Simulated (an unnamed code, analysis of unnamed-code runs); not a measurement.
## MgB2C2 (Pnnm): Mg_i (4-fold void), q = −1

How does the lattice of MgB2C2 (Pnnm) respond to Mg_i (4-fold void) at charge −1, and which states lie at the filling edge? The model is a cell of 60 host atoms with 1 Mg put in.

Program: the unnamed code. Level of theory: plane-wave PAW DFT, PBEsol; relaxation and single points of a defect supercell at fixed charge in a uniform background. Results are calculated unless marked as measured.

## 1. The starting structure

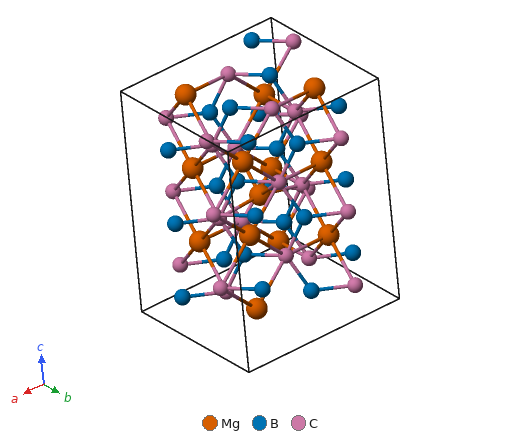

Start, viewed slightly off an axis; magnesium orange, boron blue, carbon pink.

The cell holds 61 atoms: 13 Mg, 24 B and 24 C. Cell: a = 8.528 Å, b = 8.528 Å, c = 8.298 Å, α = 90.0°, β = 90.0°, γ = 65.6°. It derives from MgB2C2 (space group Pnnm). Nearest the centre at fractional (0.250, 0.750, 0.196): Mg61 at 0.00 Å, B31 at 2.07 Å, B29 at 2.07 Å, C16 at 2.07 Å, C14 at 2.07 Å, B11 at 2.38 Å, B9 at 2.38 Å, C37 at 2.51 Å. The cell carries charge −1.

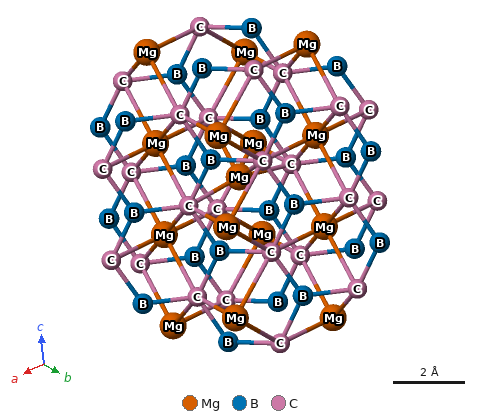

The atoms within 5 Å of the centre.

Known beforehand: the electronic dielectric constant, (10.49, 6.47, 9.36), and the static one, (15.97, 10.30, 13.23), from a response run on this crystal (DFPT, PBEsol) at that run's own cell.

The cell's shortest repeat is 8.3 Å.

The total moment is held at 1 μB.

## 2. Relaxing the atoms, PBEsol

Each atom starts 0.05 Å or so off its site in a random direction: a symmetric start keeps its symmetry, and would miss off-centre moves and Jahn–Teller distortions. Forces are taken at the zone centre alone. The cell holds 1 electron more than the neutral one, with a uniform background that keeps it neutral on the whole. The electron count is odd, so at least one spin is unpaired; this run locks the moment at 1 μB.

Input file qm1_M1.relax_smeared/input.yaml:

```yaml
crystal:
  lattice:
    - [4.61713647, 7.17054466, 0.0]
    - [-4.61713647, 7.17054466, 0.0]
    - [0.0, 0.0, 8.29776874]
  atoms:
    - { symbol: Mg, position: [0.0, 0.5, 0.16666667] }
    - { symbol: Mg, position: [0.5, 0.0, 0.16666667] }
    - { symbol: Mg, position: [0.0, 0.0, 0.0] }
    - { symbol: Mg, position: [0.5, 0.5, 0.0] }
    - { symbol: B, position: [0.30686821, 0.42273103, 0.16666667] }
    - { symbol: B, position: [0.80686821, 0.92273103, 0.16666667] }
    - { symbol: B, position: [0.19313179, 0.07726897, 0.16666667] }
    - { symbol: B, position: [0.69313179, 0.57726897, 0.16666667] }
    - { symbol: B, position: [0.42273103, 0.80686821, 0.0] }
    - { symbol: B, position: [0.92273103, 0.30686821, 0.0] }
    - { symbol: B, position: [0.07726897, 0.69313179, 0.0] }
    - { symbol: B, position: [0.57726897, 0.19313179, 0.0] }
    - { symbol: C, position: [0.002565, 0.21825059, 0.16666667] }
    - { symbol: C, position: [0.502565, 0.71825059, 0.16666667] }
    - { symbol: C, position: [0.497435, 0.28174941, 0.16666667] }
    - { symbol: C, position: [0.997435, 0.78174941, 0.16666667] }
    - { symbol: C, position: [0.21825059, 0.502565, 0.0] }
    - { symbol: C, position: [0.71825059, 0.002565, 0.0] }
    - { symbol: C, position: [0.28174941, 0.997435, 0.0] }
    - { symbol: C, position: [0.78174941, 0.497435, 0.0] }
    - { symbol: Mg, position: [0.0, 0.5, 0.5] }
    - { symbol: Mg, position: [0.5, 0.0, 0.5] }
    - { symbol: Mg, position: [0.0, 0.0, 0.33333333] }
    - { symbol: Mg, position: [0.5, 0.5, 0.33333333] }
    - { symbol: B, position: [0.30686821, 0.42273103, 0.5] }
    - { symbol: B, position: [0.80686821, 0.92273103, 0.5] }
    - { symbol: B, position: [0.19313179, 0.07726897, 0.5] }
    - { symbol: B, position: [0.69313179, 0.57726897, 0.5] }
    - { symbol: B, position: [0.42273103, 0.80686821, 0.33333333] }
    - { symbol: B, position: [0.92273103, 0.30686821, 0.33333333] }
    - { symbol: B, position: [0.07726897, 0.69313179, 0.33333333] }
    - { symbol: B, position: [0.57726897, 0.19313179, 0.33333333] }
    - { symbol: C, position: [0.002565, 0.21825059, 0.5] }
    - { symbol: C, position: [0.502565, 0.71825059, 0.5] }
    - { symbol: C, position: [0.497435, 0.28174941, 0.5] }
    - { symbol: C, position: [0.997435, 0.78174941, 0.5] }
    - { symbol: C, position: [0.21825059, 0.502565, 0.33333333] }
    - { symbol: C, position: [0.71825059, 0.002565, 0.33333333] }
    - { symbol: C, position: [0.28174941, 0.997435, 0.33333333] }
    - { symbol: C, position: [0.78174941, 0.497435, 0.33333333] }
    - { symbol: Mg, position: [0.0, 0.5, 0.83333333] }
    - { symbol: Mg, position: [0.5, 0.0, 0.83333333] }
    - { symbol: Mg, position: [0.0, 0.0, 0.66666667] }
    - { symbol: Mg, position: [0.5, 0.5, 0.66666667] }
    - { symbol: B, position: [0.30686821, 0.42273103, 0.83333333] }
    - { symbol: B, position: [0.80686821, 0.92273103, 0.83333333] }
    - { symbol: B, position: [0.19313179, 0.07726897, 0.83333333] }
    - { symbol: B, position: [0.69313179, 0.57726897, 0.83333333] }
    - { symbol: B, position: [0.42273103, 0.80686821, 0.66666667] }
    - { symbol: B, position: [0.92273103, 0.30686821, 0.66666667] }
    - { symbol: B, position: [0.07726897, 0.69313179, 0.66666667] }
    - { symbol: B, position: [0.57726897, 0.19313179, 0.66666667] }
    - { symbol: C, position: [0.002565, 0.21825059, 0.83333333] }
    - { symbol: C, position: [0.502565, 0.71825059, 0.83333333] }
    - { symbol: C, position: [0.497435, 0.28174941, 0.83333333] }
    - { symbol: C, position: [0.997435, 0.78174941, 0.83333333] }
    - { symbol: C, position: [0.21825059, 0.502565, 0.66666667] }
    - { symbol: C, position: [0.71825059, 0.002565, 0.66666667] }
    - { symbol: C, position: [0.28174941, 0.997435, 0.66666667] }
    - { symbol: C, position: [0.78174941, 0.497435, 0.66666667] }
    - { symbol: Mg, position: [0.25, 0.75, 0.196341] }
  host:
    repeats: [1, 1, 3]
    atoms:
      - { symbol: Mg, position: [0.0, 0.5, 0.5] }
      - { symbol: Mg, position: [0.5, 0.0, 0.5] }
      # ... 18 more atoms of the perfect host
total_charge: -1
basis:
  ecutwfc: 420
  xc_grid: 2
hamiltonian:
  xc: pbesol
  pseudopotentials: { kind: paw, paw: { folder: soft_1 }, xc_functional: pbe }
kpoints:
  mp_grid: { grid: [1, 1, 1] }
magnetization:
  spin_polarized: true
  initial_magnetization: 1
  spin_locking: { lock_magnetization: hard }
scf:
  occupations: { method: fermi_dirac, width: 0.01 }
  max_iter: 60
output:
  forces: true
  charged_corrections:
    epsilon: [10.49, 6.47, 9.36]
    static_epsilon: [15.97, 10.3, 13.23]
    defect_position: [0.25, 0.75, 0.196341]
relax:
  f_tol: 0.01
  max_steps: 80
  random_displacement: { amplitude: 0.05, seed: 8479 }
checkpoint:
  write: "../qm1_M1.relax_smeared.run"
  compress: false
  write_wavefunctions: true
  write_every: 100000
```

Launch:

```sh
> dft run input.yaml --threads 4 --pin off --max-ram 7536MiB --backend cpu --events-out ev --progress --plain --runs-dir out
```

Numbers of over 12 decimals in the logs are rounded to 6 here.

Log:

```text
[... repeated set-up lines and file paths are left out, and long positions are rounded to six places ...]
Engine: dft, aarch64-unknown-linux-gnu
Pseudopotentials: kind: paw
Pseudopotential: Mg, paw, valence charge 10, recommended cutoff 420 eV (normal), soft_1/Mg.paw
Pseudopotential: B, paw, valence charge 3, recommended cutoff 420 eV (normal), soft_1/B.paw
Pseudopotential: C, paw, valence charge 4, recommended cutoff 420 eV (normal), soft_1/C.paw
Functional definition: PBEsol
  exchange = pbesol_x
  correlation = pbesol_c
Crystal: 61 atoms, lattice volume = 549.435 Å³
Basis set: ecut = 420 eV, 10723 PW (Γ), exchange–correlation on 120×120×120 points (8 copies of the dense FFT grid, shifted against one another)
Bands: 211, of which v1, the nominal top of the filled ones, is band 150 counted from 1 (149 counted from 0)
Symmetry: 1 space group operations
k-points: 1
Non-local potential: Mg, projectors of the file, l = 0: 3, l = 1: 2, l = 2: 1
Non-local potential: B, projectors of the file, l = 0: 2, l = 1: 2, l = 2: 1
Non-local potential: C, projectors of the file, l = 0: 2, l = 1: 2, l = 2: 1
PAW form: soft (Blöchl's): semilocal exchange-correlation on the pseudo side does not see the compensation charge
PAW frozen core: Mg, regenerated for the run's functional, and the local potential with it (the file was generated under x = pbe(κ = 0.804, μ = 0.219515), c = pbe(β = 0.066725))
PAW frozen core: B, regenerated for the run's functional, and the local potential with it (the file was generated under x = pbe(κ = 0.804, μ = 0.219515), c = pbe(β = 0.066725))
PAW frozen core: C, regenerated for the run's functional, and the local potential with it (the file was generated under x = pbe(κ = 0.804, μ = 0.219515), c = pbe(β = 0.066725))
PAW one-centre angular grid: Mg, 110 points (default); XC on 64 Gauss nodes
PAW one-centre angular grid: B, 110 points (default); XC on 64 Gauss nodes
PAW one-centre angular grid: C, 110 points (default); XC on 64 Gauss nodes
Initial density: superposition of atomic densities (chi_scale 0.1, normalization cell, long waves kept (reshape's long-wave potential 0.19 eV rms))
Starting moments: Σ|m| = 1 μB on 61 of 61 sites
Initial wavefunctions: pseudopotential atomic-orbital guess
Functional: x = pbesol(κ = 0.804, μ = 0.123457), c = pbesol(β = 0.046)
SCF iter   1: F=—  HF=-34462.269094 eV  |F-HF|=—  |Δ(HF+E_count)|=         —  Δρ=5.26e-2 (↑5.13e-2 ↓5.26e-2)  dr2=7.65e1  dr2_m=2.44e-2  M=1.000 μB ∫|m|=1.005 μB  β_m=0.30  ethr=3.10e-3  ⟨swp⟩=7.0  Hψ=1956  notcnv=0  defer=6
preconditioner: auto → Resta (q_TF=auto, 2.465 Å⁻¹)  ε∞=3.9  [insulator: Δε(μ)=0.363 eV  Ē_g=13.068 eV  σ=0.010 eV  W_gap=1.00  n_scr=148 (ndim 8)  ℏωp=22.1 eV  f_vac=0.000  D(μ)=0.00/eV (n_scr^D=0)  ε∞_Penn≈3.9]
spin=Collinear: Resta preconditioning applied to the charge; magnetization (m = ρ↑ − ρ↓) channel mixes plain (no charge-response kernel on spin).
SCF iter   2: F=—  HF=-34447.317001 eV  |F-HF|=—  |Δ(HF+E_count)|=    1.50e1  Δρ=3.43e-2 (↑3.35e-2 ↓3.43e-2)  dr2=3.22e1  dr2_m=1.24e-2  M=1.000 μB ∫|m|=1.017 μB  β_m=0.56  ethr=3.10e-3  ⟨swp⟩=2.0  Hψ=676  notcnv=0  defer=112
SCF iter   3: F=—  HF=-34436.221208 eV  |F-HF|=—  |Δ(HF+E_count)|=    1.11e1  Δρ=6.25e-3 (↑6.11e-3 ↓6.25e-3)  dr2=1.01e0  dr2_m=2.83e-3  M=1.000 μB ∫|m|=1.090 μB  β_m=0.65  ethr=3.10e-3  ⟨swp⟩=4.0  Hψ=529  notcnv=0  defer=112
SCF iter   4: F=—  HF=-34435.963632 eV  |F-HF|=—  |Δ(HF+E_count)|=   2.58e-1  Δρ=1.63e-3 (↑1.63e-3 ↓1.59e-3)  dr2=6.85e-2  dr2_m=2.88e-4  M=1.000 μB ∫|m|=1.134 μB  β_m=0.76  ethr=3.37e-4  ⟨swp⟩=2.0  Hψ=676  notcnv=0  defer=112
SCF iter   5: F=—  HF=-34435.967050 eV  |F-HF|=—  |Δ(HF+E_count)|=   3.42e-3  Δρ=6.37e-4 (↑5.99e-4 ↓6.37e-4)  dr2=1.61e-2  dr2_m=1.21e-4  M=1.000 μB ∫|m|=1.148 μB  β_m=0.82  ethr=2.29e-5  ⟨swp⟩=3.0  Hψ=470  notcnv=0  defer=112
SCF iter   6: F=—  HF=-34435.968551 eV  |F-HF|=—  |Δ(HF+E_count)|=   1.50e-3  Δρ=1.75e-4 (↑1.70e-4 ↓1.75e-4)  dr2=1.06e-3  dr2_m=5.43e-6  M=1.000 μB ∫|m|=1.159 μB  β_m=0.86  ethr=5.40e-6  ⟨swp⟩=3.0  Hψ=470  notcnv=0  defer=112
SCF iter   7: F=—  HF=-34435.968942 eV  |F-HF|=—  |Δ(HF+E_count)|=   3.90e-4  Δρ=7.38e-5 (↑6.90e-5 ↓7.38e-5)  dr2=2.18e-4  dr2_m=9.91e-7  M=1.000 μB ∫|m|=1.161 μB  β_m=0.89  ethr=3.54e-7  ⟨swp⟩=2.0  Hψ=603  notcnv=0  defer=112
SCF iter   8: F=—  HF=-34435.968972 eV  |F-HF|=—  |Δ(HF+E_count)|=   3.02e-5  Δρ=2.24e-5 (↑2.24e-5 ↓2.19e-5)  dr2=2.38e-5  dr2_m=6.66e-8  M=1.000 μB ∫|m|=1.162 μB  β_m=0.86  ethr=7.31e-8  ⟨swp⟩=2.0  Hψ=463  notcnv=0  defer=112
SCF iter   9: F=—  HF=-34435.968970 eV  |F-HF|=—  |Δ(HF+E_count)|=   1.43e-6  Δρ=7.09e-6 (↑7.04e-6 ↓7.09e-6)  dr2=1.52e-6  dr2_m=1.02e-8  M=1.000 μB ∫|m|=1.162 μB  β_m=0.83  ethr=8.36e-10  ⟨swp⟩=3.0  Hψ=1233  notcnv=0
SCF iter  10: F=-34435.968970 eV  HF=-34435.968970 eV  |F-HF|=4.41e-9  |Δ(HF+E_count)|=   3.04e-8  Δρ=1.92e-6 (↑1.92e-6 ↓1.85e-6)  dr2=8.53e-8  dr2_m=1.95e-9  M=1.000 μB ∫|m|=1.162 μB  ethr=5.07e-10  ⟨swp⟩=3.0  Hψ=908  notcnv=0
SCF 1 converged in 10 iterations: F = -34435.968970 eV  dr2 = 8.53e-8
  greatest PAW one-centre occupation: 1.000 electrons in one spin orbital (limit 2), on the Mg atom at site 60 (counted from 0), in its partial waves of l = 1
relax step   1: F+E_penalty+E_count = -34435.96897028 eV  Δ(F+E_penalty+E_count) = +0.000e0 eV  max|allowed force component| = 3.236e0 eV/Å  Δτ_max = 0.0000 Å  (10 SCF iters, dr2 threshold 2.50e-6 eV, accepted)
[... the SCF cycles and remarks between the steps are left out from here to the last step ...]
relax step   2: F+E_penalty+E_count = -34438.15109288 eV  Δ(F+E_penalty+E_count) = -2.182e0 eV  max|allowed force component| = 1.562e0 eV/Å  Δτ_max = 0.1209 Å  (6 SCF iters, dr2 threshold 1.00e-4 eV, accepted)
relax step   3: F+E_penalty+E_count = -34438.84533059 eV  Δ(F+E_penalty+E_count) = -6.942e-1 eV  max|allowed force component| = 4.147e-1 eV/Å  Δτ_max = 0.2000 Å  (6 SCF iters, dr2 threshold 1.00e-4 eV, accepted)
relax step   4: F+E_penalty+E_count = -34439.01385639 eV  Δ(F+E_penalty+E_count) = -1.685e-1 eV  max|allowed force component| = 1.118e-1 eV/Å  Δτ_max = 0.0970 Å  (6 SCF iters, dr2 threshold 1.21e-5 eV, accepted)
relax step   5: F+E_penalty+E_count = -34439.02143533 eV  Δ(F+E_penalty+E_count) = -7.579e-3 eV  max|allowed force component| = 7.412e-2 eV/Å  Δτ_max = 0.0229 Å  (7 SCF iters, dr2 threshold 8.82e-7 eV, accepted)
relax step   6: F+E_penalty+E_count = -34439.02418623 eV  Δ(F+E_penalty+E_count) = -2.751e-3 eV  max|allowed force component| = 2.503e-2 eV/Å  Δτ_max = 0.0101 Å  (7 SCF iters, dr2 threshold 3.99e-7 eV, accepted)
SCF iter   1: F=—  HF=-34439.024436 eV  |F-HF|=—  |Δ(HF+E_count)|=         —  Δρ=1.59e-4 (↑1.30e-4 ↓1.59e-4)  dr2=4.50e-4  dr2_m=8.27e-6  M=1.000 μB ∫|m|=1.174 μB  β_m=0.30  ethr=1.36e-6  ⟨swp⟩=5.0  Hψ=902  notcnv=0  defer=106
SCF iter   2: F=—  HF=-34439.024365 eV  |F-HF|=—  |Δ(HF+E_count)|=   7.11e-5  Δρ=1.08e-4 (↑9.04e-5 ↓1.08e-4)  dr2=1.82e-4  dr2_m=3.76e-6  M=1.000 μB ∫|m|=1.174 μB  β_m=0.58  ethr=1.51e-7  ⟨swp⟩=1.0  Hψ=486  notcnv=0  defer=106
SCF iter   3: F=—  HF=-34439.024330 eV  |F-HF|=—  |Δ(HF+E_count)|=   3.48e-5  Δρ=1.90e-5 (↑1.47e-5 ↓1.90e-5)  dr2=4.48e-6  dr2_m=2.81e-7  M=1.000 μB ∫|m|=1.174 μB  β_m=0.64  ethr=6.08e-8  ⟨swp⟩=2.0  Hψ=489  notcnv=0  defer=106
SCF iter   4: F=—  HF=-34439.024514 eV  |F-HF|=—  |Δ(HF+E_count)|=   1.84e-4  Δρ=5.98e-6 (↑4.62e-6 ↓5.98e-6)  dr2=4.22e-7  dr2_m=5.05e-8  M=1.000 μB ∫|m|=1.174 μB  β_m=0.80  ethr=1.50e-9  ⟨swp⟩=2.0  Hψ=510  notcnv=0  defer=106
SCF iter   5: F=—  HF=-34439.024514 eV  |F-HF|=—  |Δ(HF+E_count)|=   1.58e-7  Δρ=2.18e-6 (↑1.45e-6 ↓2.18e-6)  dr2=1.01e-7  dr2_m=7.65e-9  M=1.000 μB ∫|m|=1.174 μB  β_m=0.87  ethr=3.34e-11  ⟨swp⟩=4.0  Hψ=1269  notcnv=0
iter 6 did not close the SCF: its close was put off for a magnetic moment that had not settled (scf_convergence_deferred on its scf_iter line)
SCF iter   6: F=-34439.024514 eV  HF=-34439.024514 eV  |F-HF|=2.85e-9  |Δ(HF+E_count)|=   1.45e-8  Δρ=7.10e-7 (↑4.33e-7 ↓7.10e-7)  dr2=8.70e-9  dr2_m=6.45e-10  M=1.000 μB ∫|m|=1.174 μB  β_m=0.94  ethr=3.34e-11  ⟨swp⟩=3.0  Hψ=970  notcnv=0
SCF iter   7: F=-34439.024514 eV  HF=-34439.024514 eV  |F-HF|=6.40e-10  |Δ(HF+E_count)|=   1.33e-9  Δρ=1.87e-7 (↑1.87e-7 ↓1.81e-7)  dr2=9.50e-10  dr2_m=1.40e-11  M=1.000 μB ∫|m|=1.174 μB  ethr=2.91e-12  ⟨swp⟩=1.5  Hψ=957  notcnv=0
SCF 7 converged in 7 iterations: F = -34439.024514 eV  dr2 = 9.50e-10
relax step   7: F+E_penalty+E_count = -34439.02451409 eV  Δ(F+E_penalty+E_count) = -3.279e-4 eV  max|allowed force component| = 2.970e-3 eV/Å  Δτ_max = 0.0030 Å  (7 SCF iters, accepted)
NSCF: frozen V_eff on 1 k-points
the band table was solved once a step of the walk had ended and its energy, with any forces and stress, was formed, with the checks that follow a solve (1867 applications of the Hamiltonian). They found nothing against the state; [...]
SCF converged after 7 iterations
Stability checked in part: among states of this total moment the steps that led to this state did not find it unstable. No probe was made; neither looks for a lower state of another moment (fixed_total_moment; see scf.lower_state_search)
Magnetization: 1.0000 μB (150.0000 up, 149.0000 down)
Absolute magnetization: 1.1754 μB (∫|ρ↑−ρ↓|, with the PAW one-centre terms)
Spin contamination: 0.0021 ħ² per cell (⟨S²⟩ above its minimum at these occupations)
Per-site moments (μB) at R_I (Å): [(0.00357126, 0.959474), (0.00357117, 0.959473), (0.000960641, 0.931745), [... 58 left out ...]
Free energy (F): -34439.024514 eV
Harris-Foulkes:  -34439.024514 eV  (|F-HF|=6.40e-10)
Internal energy: -34439.024430 eV  (E = F + TS)
E sigma→0 (E₀):  -34439.024472 eV
Entropy (-TS):   -0.000084 eV (-0.001 meV/atom)
Fermi energy:    9.545657 (↑ 9.769532, ↓ 9.545516) eV
--- Per-component energies (eV) ---
  E_band       = -3880.820545
  E_kinetic    = 4259.224748
  E_local      = -24727.785522  (includes V_loc(G=0)·N_el)
  E_nonlocal   = 3289.593886
  E_hartree    = 8438.112081
  E_xc         = -2279.017518
  E_vxc        = -2798.557353  (∫ρ·V_xc dr)
  E_paw        = -7864.837869  (= ΣΔE_a)
  E_vpaw       = -779.519169  (= ΣTr[D̂ρ^β])
  E_aug_tail   = -0.001234  (compensation charges beyond the density's cutoff)
  E_ewald      = -15555.937686
  E_core_change = 1.624684  (= ΣΔE_core)
  E_smearing   = -0.000084  (= −TS)
  E_closure    = -0.000000  (closes the sum)
  E_deformation_potential = -17.023844  (in the stress; not in F)
  Σ components = -34439.024514   (vs F -34439.024514, Δ=0.00e0)
--- Forces (eV/Å), atoms counted from 1 ---
  atom   1  Mg    -0.00078637    -0.00017771    -0.00095614
  atom   2  Mg     0.00090340     0.00066515    -0.00118017
  [... 6 atoms left out ...]
  atom   9  B      0.00146069    -0.00215592     0.00225311
  [... 1 atom left out ...]
  atom  11  B     -0.00119776     0.00232016     0.00224862
  [... 2 atoms left out ...]
  atom  14  C     -0.00179908    -0.00023925    -0.00191918
  [... 1 atom left out ...]
  atom  16  C      0.00074504    -0.00096465    -0.00150532
  [... 7 atoms left out ...]
  atom  24  Mg     0.00095122     0.00016289     0.00007575
  [... 4 atoms left out ...]
  atom  29  B      0.00168100     0.00090001    -0.00090811
  [... 1 atom left out ...]
  atom  31  B     -0.00137183    -0.00072042    -0.00080321
  [... 5 atoms left out ...]
  atom  37  C     -0.00151352     0.00097614     0.00044943
  [... 1 atom left out ...]
  atom  39  C      0.00181469    -0.00003664     0.00032744
  [... 21 atoms left out ...]
  atom  61  Mg     0.00025482     0.00081590    -0.00068774
  max |Σ_I F_I| component: 1.40e-5 eV/Å
--- Charged-cell corrections in eV (Makov–Payne, q = -1.000 e, ε = [15.970, 10.300, 13.230]) ---
  F (periodic)     = -34439.024514  (uncorrected; the corrections below are reported, never added to it)
  E_corr1          = +0.193788  (monopole, q²α_M/2ε̄L, of the cell on which ε is isotropic)
  F Makov-Payne    = -34438.830726  (F + E_corr1; no measured alignment; for a localised charge, not one spread in a band: unchecked)
  no potential alignment in this run, which stands beside a crystal: run the host's input off dft write-host-input, and read the two finished runs by dft place-levels (neither reads a slab, a wire or a sheet, whose cell leaves a vacuum)
--- Band table (eV) ---
  k-point 0 ↑: bands = ["-66.5543", "-66.5541", "-66.5513", "-66.5511", [... 203 left out ...] "17.3470", "17.3725", "17.4478", "17.4541"]
  k-point 0 ↓: bands = ["-66.5541", "-66.5539", "-66.5511", "-66.5509", [... 203 left out ...] "17.3767", "17.3898", "17.4750", "17.4859"]
--- Relaxed structure (7 steps of the walk, 7 accepted, 0 SCFs on fresh bases) ---
  F+E_penalty+E_count = -34439.02451409 eV   max|allowed force component| = 2.970e-3 eV/Å
  atoms:
    - { symbol: Mg, position: [0.012078, 0.488360, 0.167028] }
    - { symbol: Mg, position: [0.486827, 0.012929, 0.167031] }
    [... 6 atoms left out ...]
    - { symbol: B, position: [0.424765, 0.810975, -0.003686] }
    [... 1 atom left out ...]
    - { symbol: B, position: [0.074146, 0.690316, -0.003686] }
    [... 2 atoms left out ...]
    - { symbol: C, position: [0.506702, 0.727366, 0.167004] }
    [... 1 atom left out ...]
    - { symbol: C, position: [0.992216, 0.773927, 0.167003] }
    [... 7 atoms left out ...]
    - { symbol: Mg, position: [0.534249, 0.480998, 0.338466] }
    [... 4 atoms left out ...]
    - { symbol: B, position: [0.424697, 0.810942, 0.337667] }
    [... 1 atom left out ...]
    - { symbol: B, position: [0.074213, 0.690350, 0.337666] }
    [... 5 atoms left out ...]
    - { symbol: C, position: [0.230224, 0.501136, 0.333590] }
    [... 1 atom left out ...]
    - { symbol: C, position: [0.268684, 1.000149, 0.333587] }
    [... 21 atoms left out ...]
    - { symbol: Mg, position: [0.249457, 0.750635, 0.167000] }
```

Run time: 39 s. Hardware: 4 threads of Arm Neoverse V1, shared host; peak memory 0.99 GiB.

[end of part 1 of 3]

[Logs are printed without paths, hosts, clocks, repeated set-up lines and the standing remarks that a program may print on its own settings, such as how far it seeks lower states.]

[Hosts, paths, dates, database ids (printed as entryN), source tags and the programs' standing remarks are cut or masked in the printed files.]

[A defect's name tells the site on which it was built; relaxed atoms can leave that site.]

[For some hosts the program warned that the k-mesh of the response run may be too coarse for force constants and the static dielectric constant; such warnings are not shown here.]
